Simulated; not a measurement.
# Relaxation around Tl on the Ca site in CaWO₄

Tl on the Ca site in CaWO₄, a crystal with space group C2/c: charge state −1, in a supercell of 24 atoms. The atoms were relaxed with LDA.

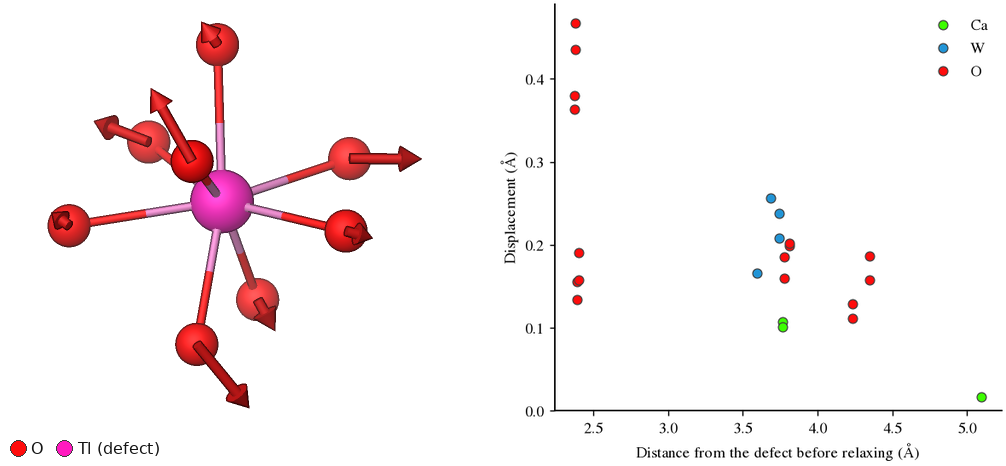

Left: the surroundings of the defect before relaxing, with arrows 3 times as long as the displacements. Right: how far each other atom moves.

The nearest neighbours of the Tl atom are eight O. Their distance from it grows from 2.39 to 2.58 Å on average. The largest displacement of another atom is 0.47 Å; beyond 3.3 Å, half the shortest distance between a defect and its periodic image, no atom moves by more than 0.26 Å.

Run time: 11 s on 4 threads of Arm Neoverse V2, shared host (relaxation of atoms, LDA, Ca3TlW4O16, 24 atoms, charge -1, k-mesh 1×1×1, cutoff 420 eV).
